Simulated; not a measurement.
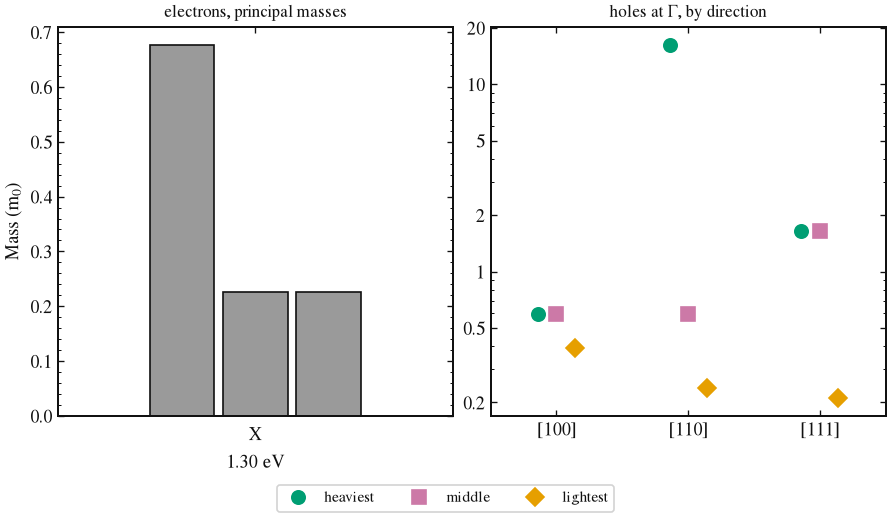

Effective masses at the band extrema of zincblende SiC, space group F-43m (No. 216), 2 atoms in the primitive cell, in a cell relaxed beforehand (cubic a = 4.329 Å), in units of the free-electron mass, from finite differences of the levels. Left, the three principal masses of each conduction valley, with its energy above the valence top; right, the masses of the bands that meet at the valence top.

Level of theory: LDA, all-electron LAPW, no spin polarisation, no spin-orbit coupling, 10×10×10 k mesh, fixed occupations.

### What are the masses of the lowest valley?

It lies at X, 1.30 eV above the valence top, with one mass of 0.676 and two of 0.226. Its 3 equivalent valleys give a density-of-states mass N^(2/3) (m1 m2 m3)^(1/3) = 0.676, and averaged over them a conductivity mass 3/(1/m1 + 1/m2 + 1/m3) = 0.29.

### How do the hole masses depend on direction?

Along [100] 0.591, 0.591 and 0.39; along [110] 16.3, 0.591 and 0.238; along [111] 1.65, 1.65 and 0.211.

LDA, GGA and most meta-GGA functionals understate gaps. Without spin-orbit coupling the bands that meet at the top aren't the heavy and light holes of experiment. An understated gap makes light masses too light.

A run of the calculation behind this (2 atoms in its input) took 3 s of wall time on one thread of Intel Xeon 6975P-C (Granite Rapids), with a peak memory of 0.26 GiB. Launch command: `dft run input.yaml --threads 1 --pin off --max-ram 3072MiB --backend cpu --events-out ev --progress --plain --runs-dir out`. The host was shared, so the time is rough. The program was a development build.
